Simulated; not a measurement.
# CH₆OS₂Si: single points with varied inputs

How do the results and run time of CH₆OS₂Si respond when the settings are drawn wide?

The runs use an electronic-structure code, Gaussian basis; the settings change from run to run.

## 1. The molecule

An earlier PBE0-D4 in a triple-zeta def2 set relaxation fixed the geometry.

11 atoms, charge 0, spin multiplicity 1.

Atoms are counted from 1 here; the program's logs count them from 0.

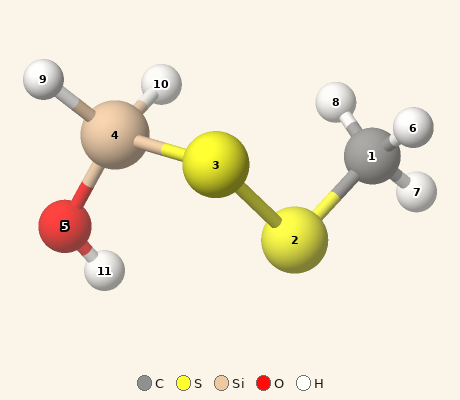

The geometry (carbon grey, sulfur yellow, silicon light orange, oxygen red, hydrogen white); atoms are numbered from 1 in the order of the file.

## 2. PBE0-DH/def2-SVP

in.yaml

```yaml
crystal:
  periodic: [false, false, false]
  atoms:
    - {symbol: C, position_ang: [-0.921935, -0.613482, 1.778843]}
    - {symbol: S, position_ang: [-1.396617, -0.653841, 0.042846]}
    - {symbol: S, position_ang: [-1.010615, 1.281281, -0.562530]}
    - {symbol: Si, position_ang: [0.979861, 0.823137, -1.208978]}
    - {symbol: O, position_ang: [1.016908, -0.280037, -2.418806]}
    - {symbol: H, position_ang: [-1.537035, 0.100601, 2.325027]}
    - {symbol: H, position_ang: [-1.103038, -1.619364, 2.165043]}
    - {symbol: H, position_ang: [0.133917, -0.368071, 1.888636]}
    - {symbol: H, position_ang: [1.568714, 2.068499, -1.751470]}
    - {symbol: H, position_ang: [1.722441, 0.332295, -0.019754]}
    - {symbol: H, position_ang: [0.612799, -1.127915, -2.218257]}
basis:
  gaussian: {orbitals: def2-SVP}
hamiltonian: {xc: {name: PBE0-DH}}
output: {forces: true}
```

Launch:

```console
dft run in.yaml --threads 4 --pin off --events-out ev --progress --plain --max-ram 10444MiB
```

Log, shortened:

```text
Functional definition: PBE0-DH
  name "PBE0-DH"
  cite "Brémond & Adamo, J. Chem. Phys. 135, 024106 (2011) doi:10.1063/1.3604569"
  cite "Perdew, Burke & Ernzerhof, Phys. Rev. Lett. 77, 3865 (1996) doi:10.1103/PhysRevLett.77.3865"
[...]
1070 factors; integrals over basis functions are off by at most 1.1e-3 eV
[...]
mean field -32700.73784838 eV, -1201.7299505718 hartree, gradient 4.5e-6 eV, S^2 0.000000; 0 other end points of the search recorded, 0 dependent functions left out
17 core orbitals not correlated: weight in the atoms' cores, before any rotation towards them, 1.000 or more for the frozen orbitals, at most 0.000 for the correlated occupied ones
reference -32700.73786597 eV, -1201.7299512183 hartree; 16, 16 occupied and 79, 79 virtual orbitals, 1070 factors
second order -23.32923234 eV of doubles, -0.00000000 eV of singles
[...]
Total energy: -32703.65402001 eV, -1201.8371179027 hartree
Atom 0 at    -0.921935    -0.613482     1.778843 Å, force    -0.040318     0.013346    -0.172874 eV/Å
Atom 1 at    -1.396617    -0.653841     0.042846 Å, force    -0.127733    -0.403151     0.049339 eV/Å
Atom 2 at    -1.010615     1.281281    -0.562530 Å, force    -0.035933     0.366453    -0.032652 eV/Å
Atom 3 at     0.979861     0.823137    -1.208978 Å, force     0.197335     0.280144     0.166735 eV/Å
Atom 4 at     1.016908    -0.280037    -2.418806 Å, force    -0.069808    -0.355319    -0.273654 eV/Å
Atom 5 at    -1.537035     0.100601     2.325027 Å, force    -0.095069     0.115252     0.104079 eV/Å
Atom 6 at    -1.103038    -1.619364     2.165043 Å, force    -0.021332    -0.126737     0.052936 eV/Å
Atom 7 at     0.133917    -0.368071     1.888636 Å, force     0.175928     0.042030     0.051024 eV/Å
Atom 8 at     1.568714     2.068499    -1.751470 Å, force    -0.024002    -0.000250     0.044678 eV/Å
Atom 9 at     1.722441     0.332295    -0.019754 Å, force     0.006083     0.012808     0.026556 eV/Å
Atom 10 at     0.612799    -1.127915    -2.218257 Å, force     0.034849     0.055424    -0.016166 eV/Å
Dipole moment:     0.101253    -0.268492     0.454325 e Å
```

Wall time 3.6 s (4 threads of Arm Neoverse V2, shared host).

Largest force 0.454 eV/Å, dipole 2.58 D.

## 3. PBE0/def2-TZVP

This run has density fitting with cc-pVTZ-jkfit, D4 dispersion, high accuracy.

Edit in.yaml of step 2 so:

```diff
@@ -15,4 +15,5 @@
 basis:
-  gaussian: {orbitals: def2-SVP}
-hamiltonian: {xc: {name: PBE0-DH}}
+  gaussian: {orbitals: def2-TZVP, fitting: {mean_field: cc-pVTZ-jkfit}}
+hamiltonian: {xc: {name: PBE0}, dispersion: d4}
+accuracy: high
 output: {forces: true}
```

Launched as before.

Log, shortened:

```text
Functional definition: PBE0
  name "PBE0"
  cite "Adamo & Barone, J. Chem. Phys. 110, 6158 (1999) doi:10.1063/1.478522"
  cite "Perdew, Burke & Ernzerhof, Phys. Rev. Lett. 77, 3865 (1996) doi:10.1103/PhysRevLett.77.3865"
  parent pbe
[...]
701 factors; integrals over basis functions are off by at most 7.0e-1 eV
[...]
mean field -32720.33086347 eV, -1202.4499805959 hartree, gradient 2.3e-8 eV, S^2 0.000000; 0 other end points of the search recorded, 0 dependent functions left out
[...]
reference -32720.33086652 eV, -1202.4499807078 hartree; 33, 33 occupied and 176, 176 virtual orbitals, 701 factors
Total energy: -32720.59826982 eV, -1202.4598075979 hartree
Atom 0 at    -0.921935    -0.613482     1.778843 Å, force    -0.000522    -0.003198     0.001148 eV/Å
Atom 1 at    -1.396617    -0.653841     0.042846 Å, force    -0.000326    -0.000930     0.000643 eV/Å
Atom 2 at    -1.010615     1.281281    -0.562530 Å, force     0.001034     0.001060    -0.000471 eV/Å
Atom 3 at     0.979861     0.823137    -1.208978 Å, force    -0.001873     0.002783     0.001372 eV/Å
Atom 4 at     1.016908    -0.280037    -2.418806 Å, force     0.000421    -0.003398    -0.002411 eV/Å
Atom 5 at    -1.537035     0.100601     2.325027 Å, force     0.000651    -0.000230    -0.000322 eV/Å
Atom 6 at    -1.103038    -1.619364     2.165043 Å, force     0.000737     0.002556    -0.000149 eV/Å
Atom 7 at     0.133917    -0.368071     1.888636 Å, force    -0.001127     0.000191    -0.000397 eV/Å
Atom 8 at     1.568714     2.068499    -1.751470 Å, force     0.000456    -0.001476     0.000736 eV/Å
Atom 9 at     1.722441     0.332295    -0.019754 Å, force    -0.000187     0.000203    -0.000726 eV/Å
Atom 10 at     0.612799    -1.127915    -2.218257 Å, force     0.000737     0.002437     0.000576 eV/Å
Dipole moment:     0.062301    -0.249570     0.444653 e Å
```

It took 4 s on 4 threads of Arm Neoverse V2, shared host.

Largest force 0.004 eV/Å, dipole 2.47 D.

## 4. PBE/ANO-RCC-VTZP

This run has charge -1, multiplicity 2, a grid of angular degree 11, D3(BJ) with three-body dispersion.

Edit in.yaml of step 3 so:

```diff
@@ -15,5 +15,6 @@
 basis:
-  gaussian: {orbitals: def2-TZVP, fitting: {mean_field: cc-pVTZ-jkfit}}
-hamiltonian: {xc: {name: PBE0}, dispersion: d4}
-accuracy: high
+  gaussian: {orbitals: ANO-RCC-VTZP, final_grid: {core_spheres: 5, valence_spheres: 4, degree: 11}}
+total_charge: -1
+magnetization: {spin_polarized: true, initial_magnetization: 1}
+hamiltonian: {xc: {name: PBE}, dispersion: d3bjatm}
 output: {forces: true}
```

The command is unchanged.

Log, shortened:

```text
Functional definition: PBE
  name "PBE"
  cite "Perdew, Burke & Ernzerhof, Phys. Rev. Lett. 77, 3865 (1996) doi:10.1103/PhysRevLett.77.3865"
  parent pbe
[...]
1790 factors; their error is unknown
[...]
mean field -32795.84937636 eV, -1205.2252347560 hartree, gradient 8.7e-6 eV, S^2 0.750849; 10 other end points of the search recorded, 0 dependent functions left out
[...]
reference -32795.84944962 eV, -1205.2252374484 hartree; 34, 33 occupied and 212, 213 virtual orbitals, 1790 factors
Total energy: -32796.16238820 eV, -1205.2367377289 hartree
Relativity: scalar
Atom 0 at    -0.921935    -0.613482     1.778843 Å, force    -0.067211    -0.287948     0.428373 eV/Å
Atom 1 at    -1.396617    -0.653841     0.042846 Å, force    -0.855744    -2.889637     0.120377 eV/Å
Atom 2 at    -1.010615     1.281281    -0.562530 Å, force     0.760301     2.756141    -0.526320 eV/Å
Atom 3 at     0.979861     0.823137    -1.208978 Å, force    -0.922353     0.492208     0.819630 eV/Å
Atom 4 at     1.016908    -0.280037    -2.418806 Å, force     0.741403     0.142207    -1.106278 eV/Å
Atom 5 at    -1.537035     0.100601     2.325027 Å, force    -0.202036     0.286654     0.128940 eV/Å
Atom 6 at    -1.103038    -1.619364     2.165043 Å, force     0.050098     0.032093    -0.063478 eV/Å
Atom 7 at     0.133917    -0.368071     1.888636 Å, force     0.367624     0.114015     0.111209 eV/Å
Atom 8 at     1.568714     2.068499    -1.751470 Å, force     0.251093     0.108985    -0.233009 eV/Å
Atom 9 at     1.722441     0.332295    -0.019754 Å, force     0.292996     0.060393     0.165715 eV/Å
Atom 10 at     0.612799    -1.127915    -2.218257 Å, force    -0.416171    -0.815112     0.154842 eV/Å
Dipole moment:     0.213951     0.567365     0.219766 e Å
```

It took 15 s on 4 threads of Arm Neoverse V2, shared host; peak memory 0.83 GiB.

Largest force 3.016 eV/Å, ⟨S²⟩ 0.751.

## 5. PBE/aug-cc-pVDZ

Set apart from the defaults: finite nuclei, D3(BJ) dispersion.

Edit in.yaml of step 4 so:

```diff
@@ -15,6 +15,3 @@
 basis:
-  gaussian: {orbitals: ANO-RCC-VTZP, final_grid: {core_spheres: 5, valence_spheres: 4, degree: 11}}
-total_charge: -1
-magnetization: {spin_polarized: true, initial_magnetization: 1}
-hamiltonian: {xc: {name: PBE}, dispersion: d3bjatm}
-output: {forces: true}
+  gaussian: {orbitals: aug-cc-pVDZ, nuclear_model: gaussian}
+hamiltonian: {xc: {name: PBE}, dispersion: d3bj}
```

The command is unchanged.

Log:

```text
Functional definition: PBE
  name "PBE"
  cite "Perdew, Burke & Ernzerhof, Phys. Rev. Lett. 77, 3865 (1996) doi:10.1103/PhysRevLett.77.3865"
  parent pbe
  parameter kappa = 0.804
  parameter beta = 0.06672455060314922
  exchange = pbe_x(kappa = kappa, mu = beta*pi^2/3)
  correlation = pbe_c(beta = beta)
1796 factors; their error is unknown
mean field evaluation 1: about -32701.5235 eV, gradient 8.1e1 eV
mean field evaluation 2: about -32600.6556 eV, gradient 1.9e2 eV
mean field evaluation 4: about -32715.0462 eV, gradient 1.2e1 eV
mean field evaluation 8: about -32715.4735 eV, gradient 2.5e-1 eV
mean field evaluation 16: about -32715.4189 eV, gradient 9.2e-4 eV
mean field -32715.41893925 eV, -1202.2694707099 hartree, gradient 7.1e-5 eV, S^2 0.000000; 0 other end points of the search recorded, 0 dependent functions left out
reference -32715.41903324 eV, -1202.2694741642 hartree; 33, 33 occupied and 148, 148 virtual orbitals, 1796 factors
Total energy: -32715.73237315 eV, -1202.2809891934 hartree
```

Wall time 1.9 s (4 threads of Arm Neoverse V2, shared host).

## 6. LC-wPBE/def2-TZVPP

This run has finite nuclei, high accuracy.

Edit in.yaml of step 5 so:

```diff
@@ -15,3 +15,5 @@
 basis:
-  gaussian: {orbitals: aug-cc-pVDZ, nuclear_model: gaussian}
-hamiltonian: {xc: {name: PBE}, dispersion: d3bj}
+  gaussian: {orbitals: def2-TZVPP, nuclear_model: gaussian}
+hamiltonian: {xc: {name: LC-wPBE}}
+accuracy: high
+output: {forces: true}
```

The command is unchanged.

Log, shortened:

```text
Functional definition: LC-wPBE
  name "LC-wPBE"
  cite "Vydrov & Scuseria, J. Chem. Phys. 125, 234109 (2006) doi:10.1063/1.2409292"
  cite "Heyd & Scuseria, J. Chem. Phys. 120, 7274 (2004) doi:10.1063/1.1668634"
  cite "Ernzerhof & Perdew, J. Chem. Phys. 109, 3313 (1998) doi:10.1063/1.476928"
  cite "Perdew, Burke & Ernzerhof, Phys. Rev. Lett. 77, 3865 (1996) doi:10.1103/PhysRevLett.77.3865"
  parent pbe
[...]
4773 factors; integrals over basis functions are off by at most 5.5e-8 eV
868 factors; integrals over basis functions are off by at most 2.0e-9 eV
[...]
mean field -32724.23328023 eV, -1202.5933917666 hartree, gradient 5.0e-8 eV, S^2 0.000000; 0 other end points of the search recorded, 0 dependent functions left out
[...]
reference -32724.23328023 eV, -1202.5933917666 hartree; 33, 33 occupied and 239, 239 virtual orbitals, 4773 factors
[...]
Atom 1 at    -1.396617    -0.653841     0.042846 Å, force     0.111998     0.284486     0.136029 eV/Å
Atom 2 at    -1.010615     1.281281    -0.562530 Å, force     0.147408    -0.355760     0.044859 eV/Å
Atom 3 at     0.979861     0.823137    -1.208978 Å, force    -0.065317     0.120709     0.029183 eV/Å
Atom 4 at     1.016908    -0.280037    -2.418806 Å, force    -0.082525    -0.067587     0.124884 eV/Å
Atom 5 at    -1.537035     0.100601     2.325027 Å, force     0.049317    -0.055880    -0.038936 eV/Å
Atom 6 at    -1.103038    -1.619364     2.165043 Å, force     0.020016     0.094987    -0.020379 eV/Å
Atom 7 at     0.133917    -0.368071     1.888636 Å, force    -0.085549    -0.017501    -0.000717 eV/Å
Atom 8 at     1.568714     2.068499    -1.751470 Å, force    -0.039527    -0.076297     0.052203 eV/Å
Atom 9 at     1.722441     0.332295    -0.019754 Å, force    -0.053626     0.027498    -0.080970 eV/Å
Atom 10 at     0.612799    -1.127915    -2.218257 Å, force     0.049611     0.057901    -0.069654 eV/Å
Dipole moment:     0.086639    -0.243844     0.446602 e Å
```

Run time: 18 s. Hardware: 4 threads of Arm Neoverse V2, shared host; peak memory 2.3 GiB.

Largest force 0.388 eV/Å, dipole 2.48 D.

(Part 1 of 2 ends here.)
